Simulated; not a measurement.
# MoSe2 (P6_3/mmc): zone-centre modes under pressure, part 2 of 2

Wanted: Grüneisen parameters and pressure coefficients of the modes of MoSe2 (P6_3/mmc).

DFT LDA, scalar-relativistic, plane waves, PAW; PAW set soft_1.

So far, mean high-frequency dielectric constant: step 4 (modes at rest) 14.1; step 6 (volume ratio 1.06) 12.9.

The database entry behind the starting cell has ideal inner coordinates that were not refined, so it need not match the best structure at ambient conditions.

## 7. A member of the series: 0.9 times the volume at rest

The cell is set to 0.9 times the volume at rest, and shape and atoms relax at that volume.

Input file input.yaml:

```yaml
crystal:
  lattice:
    - [3.1722508643, 0.0, 0.0]
    - [-1.5861254322, 2.7472498357, 0.0]
    - [0.0, 0.0, 12.0233541603]
  atoms:
    - { symbol: Se, position: [0.3333333333, 0.6666666667, 0.6126159071] }
    - { symbol: Se, position: [0.6666666667, 0.3333333333, 0.1126159071] }
    - { symbol: Se, position: [0.3333333333, 0.6666666667, 0.8873840929] }
    - { symbol: Se, position: [0.6666666667, 0.3333333333, 0.3873840929] }
    - { symbol: Mo, position: [0.3333333333, 0.6666666667, 0.25] }
    - { symbol: Mo, position: [0.6666666667, 0.3333333333, 0.75] }
kpoints:
  mp_grid: { grid: [12, 12, 3] }
hamiltonian:
  xc: lda
  pseudopotentials: { kind: paw, paw: { folder: soft_1 }, xc_functional: pbe }
scf:
  occupations: { method: gaussian, width: 0.02 }
output:
  forces: true
  stress: true
  eigenvalues: true
relax:
  adjacent_minimum: "off"
  f_tol: 0.001
  max_steps: 60
  cell: { stress_tol: 0.01, fix: [volume] }
```

Launch:

```
$ dft run input.yaml --threads 8 --pin off --max-ram 16384MiB --backend cpu --events-out ev --progress --plain --runs-dir out
```

Wall time 12 s (8 threads of Arm Neoverse V1, shared host); peak memory 0.7 GiB; 92 s of CPU time.

Relaxation path:

| step | energy less that of the first step (eV) | largest force component (eV/Å) | pressure (GPa) | volume (Å³) |
| --- | --- | --- | --- | --- |
| 1 | 0.0000 | 0.3523 | 9.74 | 104.78 |
| 2 | 0.0014 | 0.3251 | 6.30 | 104.78 |
| 3 | -0.0121 | 0.0377 | 7.87 | 104.78 |
| 4 | -0.0120 | 0.0018 | 7.88 | 104.78 |
| 5 | -0.0128 | 0.0003 | 7.96 | 104.78 |
| 6* | -0.0128 | 0.0003 | 7.96 | 104.78 |

Relaxation steps marked * repeat the geometry before them on a plane-wave basis chosen anew for their cell, so energy and pressure can jump there. Relaxation steps 2, 4 were tried and not accepted.

Forces are held to the 24 operations that the run works with; a distortion that breaks them can't arise in this run.

| conventional cell, symmetrised | before | after | change |
| --- | --- | --- | --- |
| a (Å) | 3.172 | 3.177 | +0.2 % |
| b (Å) | 3.172 | 3.177 | +0.2 % |
| c (Å) | 12.023 | 11.985 | -0.3 % |
| volume (Å³/atom) | 17.46 | 17.46 | +0.0 % |

The atoms that moved most (Å, as changes of fractional coordinates times the final cell):

| atom | dx | dy | dz | length |
| --- | --- | --- | --- | --- |
| Se3 | 0.000 | 0.000 | 0.019 | 0.019 |
| Se4 | 0.000 | 0.000 | 0.019 | 0.019 |
| Se1 | 0.000 | 0.000 | -0.019 | 0.019 |
| Se2 | 0.000 | 0.000 | -0.019 | 0.019 |

Final coordinates:

```xyz
6
Lattice="3.1773 0.0000 0.0000 -1.5886 2.7516 0.0000 0.0000 0.0000 11.9853" Properties=species:S:1:pos:R:3 pbc="T T T"
Se    0.0000    1.8344    7.3229
Se    1.5886    0.9172    1.3303
Se    0.0000    1.8344   10.6550
Se    1.5886    0.9172    4.6624
Mo    0.0000    1.8344    2.9963
Mo    1.5886    0.9172    8.9889
```

This step gave:

```
pressure          : 7.960 GPa
gap on the k-mesh : 0.3724 eV
volume per atom   : 17.46 Å³
```

The largest force component left is 0.32 meV/Å, at a pressure of 7.96 GPa.

## 8. Zone-centre modes of the member: 0.9 times the volume at rest

The zone-centre modes follow for 0.9 times the volume at rest, with the response to a field.

Input file input.yaml:

```yaml
crystal:
  lattice:
    - [3.1772885923, 0.0, 0.0]
    - [-1.5886442962, 2.7516126361, 0.0]
    - [0.0, 0.0, 11.985257294]
  atoms:
    - { symbol: Se, position: [0.3333333333, 0.6666666667, 0.6109919356] }
    - { symbol: Se, position: [0.6666666667, 0.3333333333, 0.1109919356] }
    - { symbol: Se, position: [0.3333333333, 0.6666666667, 0.8890080644] }
    - { symbol: Se, position: [0.6666666667, 0.3333333333, 0.3890080644] }
    - { symbol: Mo, position: [0.3333333333, 0.6666666667, 0.25] }
    - { symbol: Mo, position: [0.6666666667, 0.3333333333, 0.75] }
kpoints:
  mp_grid: { grid: [12, 12, 3] }
hamiltonian:
  xc: lda
  pseudopotentials: { kind: paw, paw: { folder: soft_1 }, xc_functional: pbe }
scf:
  occupations: { method: fixed }
output:
  eigenvalues: true
phonons:
  method: dfpt
  dielectric: true
  rigid_motions: translations
```

Run time: 2.3 min. Hardware: 8 threads; peak memory 3.1 GiB.

This step gave:

- sum-rule residual before enforcement: 1.48e-4 eV/Å²
- miss of the charge sum rule: 0.01983 e
- estimated error of the dielectric tensor: 0.1029
- estimated error of the Born charges: 0.02496 e
- highest optical mode at the zone centre (no LO-TO term): 370.2 cm⁻¹
- lowest optical zone-centre mode: 48.79 cm⁻¹
- mean high-frequency dielectric constant: 16.27
- largest Born charge (third of the trace): -1.842 e
- mean static dielectric constant: 16.82
- top of the zone-centre spectrum with the field: 370.2 cm⁻¹

Without the LO-TO term. Patterns of degenerate modes are one choice out of their space. The modes at Γ (shares of kinetic energy by element, %):

| mode | frequency (cm⁻¹) | symmetry | Se % | Mo % |
| --- | --- | --- | --- | --- |
| 1 | 0.0 | acoustic | 62 | 38 |
| 2 | 0.0 | acoustic | 62 | 38 |
| 3 | 0.0 | acoustic | 62 | 38 |
| 4 | 48.8 | E2g | 63 | 37 |
| 5 | 48.8 | E2g | 63 | 37 |
| 6 | 86.9 | B1g | 61 | 39 |
| 7 | 174.6 | E2u | 100 | 0 |
| 8 | 174.6 | E2u | 100 | 0 |
| 9 | 180.3 | E1g | 100 | 0 |
| 10 | 180.3 | E1g | 100 | 0 |
| 11 | 250.6 | B2u | 100 | 0 |
| 12 | 264.3 | A1g | 100 | 0 |
| 13 | 297.8 | E2g | 37 | 63 |
| 14 | 297.8 | E2g | 37 | 63 |
| 15 | 298.6 | E1u | 38 | 62 |
| 16 | 298.6 | E1u | 38 | 62 |
| 17 | 363.0 | A2u | 38 | 62 |
| 18 | 370.2 | B1g | 39 | 61 |

Transverse modes. Infrared lines, with heights relative to the strongest:

| position (cm⁻¹) | relative intensity |
| --- | --- |
| 49 | 0.0 |
| 87 | 0.0 |
| 175 | 0.0 |
| 180 | 0.0 |
| 251 | 0.0 |
| 264 | 0.0 |
| 298 | 0.0 |
| 299 | 100 |
| 363 | 32 |
| 370 | 0.0 |

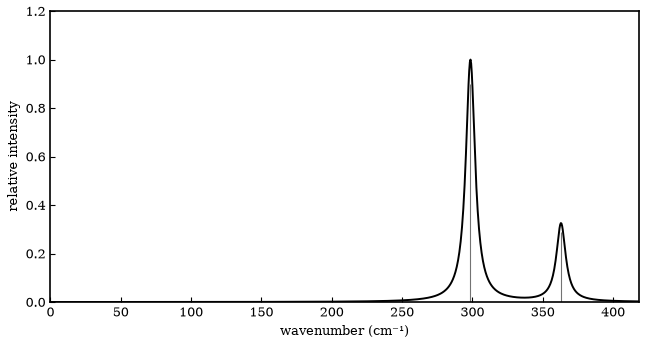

The infrared spectrum, broadened with Lorentzians of width 8 cm⁻¹; bars mark the lines.

Without the LO-TO term the lowest optical mode is real, 48.8 cm⁻¹, and the highest lies at 370.2 cm⁻¹.

For the mean high-frequency dielectric constant, step 4 gave 14.1; this run, with volume ratio 0.9, gives 16.3 (+15 %).

## 9. The series together

The members are set side by side, also those not shown above.

Each row is one cell with its response, relaxed at fixed volume as far as symmetry leaves anything free; energies are extrapolated to zero smearing, and E0 is that at rest; the axis is the Cartesian z axis of the cell; shape and atoms are relaxed in each cell where symmetry leaves them free. State of the crystal along the series:

| volume ratio | V (Å³/atom) | pressure (GPa) | E - E0 (meV/atom) | first cell vector (Å) | third cell vector (Å) | gap on mesh (eV) | ε∞ along the axis | ε∞ across the axis, mean | ε0 along the axis | ε0 across the axis, mean | largest Born charge in size, a third of the trace (e) | top mode with the field, highest of q along x, y and z (cm⁻¹) |
| --- | --- | --- | --- | --- | --- | --- | --- | --- | --- | --- | --- | --- |
| 0.9 | 17.46 | 7.96 | 39.98 | 3.177 | 11.98 | 0.3724 | 12.98 | 17.91 | 13.28 | 18.6 | 1.842 | 370.2 |
| 0.92 | 17.85 | 5.695 | 23.52 | 3.196 | 12.11 | 0.4511 | 12.03 | 17.68 | 12.31 | 18.34 | 1.802 | 366.5 |
| 0.94 | 18.24 | 3.792 | 12.11 | 3.212 | 12.25 | 0.5287 | 11.15 | 17.45 | 11.4 | 18.09 | 1.759 | 363.3 |
| 0.96 | 18.63 | 2.222 | 4.889 | 3.226 | 12.4 | 0.605 | 10.33 | 17.23 | 10.54 | 17.85 | 1.716 | 360.6 |
| 0.98 | 19.02 | 0.9629 | 1.096 | 3.238 | 12.56 | 0.682 | 9.544 | 17 | 9.726 | 17.6 | 1.675 | 358.3 |
| 0.99 | 19.21 | 0.4345 | 0.2532 | 3.244 | 12.65 | 0.7198 | 9.172 | 16.88 | 9.34 | 17.48 | 1.655 | 357.4 |
| 1 | 19.4 | -0.005779 | 0 | 3.248 | 12.74 | 0.7595 | 8.8 | 16.75 | 8.953 | 17.34 | 1.636 | 356.7 |
| 1.02 | 19.79 | -0.7259 | 0.9433 | 3.256 | 12.94 | 0.838 | 8.102 | 16.5 | 8.229 | 17.08 | 1.599 | 355.4 |
| 1.04 | 20.18 | -1.212 | 3.324 | 3.261 | 13.15 | 0.9181 | 7.445 | 16.23 | 7.548 | 16.8 | 1.564 | 354.7 |
| 1.06 | 20.57 | -1.49 | 6.62 | 3.264 | 13.37 | 0.9998 | 6.832 | 15.95 | 6.915 | 16.5 | 1.534 | 354.5 |

Without the LO-TO term; each mode is tracked from rest by its pattern, and modes that stay within 0.3 cm⁻¹ of each other stand once; shape and atoms are relaxed in each cell where symmetry leaves them free. Optical modes along the series:

| V (Å³/atom) | mode 4 E2g (cm⁻¹) | mode 6 B1g (cm⁻¹) | mode 7 E2u (cm⁻¹) | mode 9 E1g (cm⁻¹) | mode 11 B2u (cm⁻¹) | mode 12 A1g (cm⁻¹) | mode 13 (cm⁻¹) | mode 15 (cm⁻¹) | mode 17 A2u (cm⁻¹) | mode 18 B1g (cm⁻¹) |
| --- | --- | --- | --- | --- | --- | --- | --- | --- | --- | --- |
| 17.46 | 48.79 | 86.91 | 174.6 | 180.3 | 250.6 | 264.3 | 297.8 | 298.6 | 363 | 370.2 |
| 17.85 | 44.53 | 78.45 | 173.2 | 178 | 248.6 | 259.7 | 295.5 | 296.2 | 360.2 | 366.5 |
| 18.24 | 40.37 | 69.95 | 172.1 | 175.9 | 246.8 | 255.5 | 293.5 | 294.1 | 357.7 | 363.3 |
| 18.63 | 36.35 | 61.51 | 171 | 174 | 245.4 | 251.9 | 291.8 | 292.2 | 355.8 | 360.6 |
| 19.02 | 32.41 | 53.05 | 170.1 | 172.5 | 244.2 | 248.9 | 290.4 | 290.7 | 354.2 | 358.3 |
| 19.21 | 30.51 | 48.9 | 169.8 | 171.8 | 243.7 | 247.6 | 289.7 | 290 | 353.6 | 357.4 |
| 19.4 | 28.61 | 44.65 | 169.5 | 171.2 | 243.3 | 246.4 | 289.3 | 289.5 | 353.2 | 356.7 |
| 19.79 | 25 | 36.35 | 169 | 170.2 | 242.7 | 244.4 | 288.4 | 288.6 | 352.5 | 355.4 |
| 20.18 | 21.56 | 28.05 | 168.6 | 169.6 | 242.3 | 243 | 288 | 288.1 | 352.2 | 354.7 |
| 20.57 | 18.32 | 19.51 | 168.5 | 169.1 | 242.2 | 242.1 | 287.8 | 287.8 | 352.4 | 354.4 |

From cubic fits (parabolas where under five rows exist) of ln ω and P against ln V through the rows within about 4 % of rest: γ = −d ln ω / d ln V and dω/dP = γ ω / B. Slopes at rest:

| mode | fitted frequency at rest (cm⁻¹) | Grüneisen parameter γ | dω/dP (cm⁻¹/GPa) |
| --- | --- | --- | --- |
| mode 4 E2g | 28.6 | 6.49 | 4.43 |
| mode 6 B1g | 44.7 | 9.34 | 9.98 |
| mode 7 E2u | 169.5 | 0.17 | 0.7 |
| mode 9 E1g | 171.2 | 0.32 | 1.32 |
| mode 11 B2u | 243.3 | 0.15 | 0.88 |
| mode 12 A1g | 246.4 | 0.45 | 2.66 |
| mode 13 | 289.2 | 0.16 | 1.12 |
| mode 15 | 289.5 | 0.18 | 1.24 |
| mode 17 A2u | 353.1 | 0.12 | 1.01 |
| mode 18 B1g | 356.7 | 0.2 | 1.71 |

## 10. Results

```yaml
members: 10
highest_optical_mode_at_the_zone_centre_no_lo_to_term_at_rest: 356.7 cm⁻¹
bulk_modulus_at_rest: 41.9 GPa
mode_13_gamma: 0.16
mode_15_gamma: 0.18
mode_17_a2u_gamma: 0.12
mode_18_b1g_gamma: 0.20
```

**Reading.** The series spans -1.5 to 8.0 GPa, and the slope at rest gives a bulk modulus of 42 GPa. Among the modes in the table of slopes γ runs from 0.12 (mode 17 A2u) to 9.34 (mode 6 B1g). ε∞ along z is 8.80 at rest, with d ln ε∞ / d ln V = -4.10. One k mesh and one cutoff serve the ground states and modes of all volumes; the field response picks its own mesh. These are harmonic frequencies at zero temperature: anharmonic shifts, linewidths and thermal expansion are left out. The PAW files were made for PBE; the program adapts parts of them to the functional of the run, but their partial waves stay those of PBE, an approximation that was not tested in this session. Only the zone centre was solved, so an instability at another wavevector cannot show here. The level has no dispersion term, on which the spacing and the interlayer modes of this layered crystal depend.

Calculation against experiment:

| quantity | measured | LDA, PAW; PAW set soft_1 |
| --- | --- | --- |
| Raman mode, A1g (cm⁻¹) | 243.5 | 246 (+1.2 %) |
| Raman mode, E2g(1) (cm⁻¹) | 285 | 289 (+1.5 %) |

Measured values from arxiv:2208.02505 (2022).

**Verdict.** The Raman mode is off by +1.2 %: good agreement. The Raman mode is off by +1.5 %: good agreement. The grades are ours: good and fair within 3 and 7 % for the Raman mode. Zero-point motion and thermal expansion (measured at up to 300 K) are not in the computed Raman mode.

[Logs are printed without paths, hosts, clocks, repeated set-up lines and the standing remarks that a program may print on its own settings, such as how far it seeks lower states.]

[Hosts, paths, dates, database ids (printed as entryN), source tags and the programs' standing remarks are cut or masked in the printed files.]
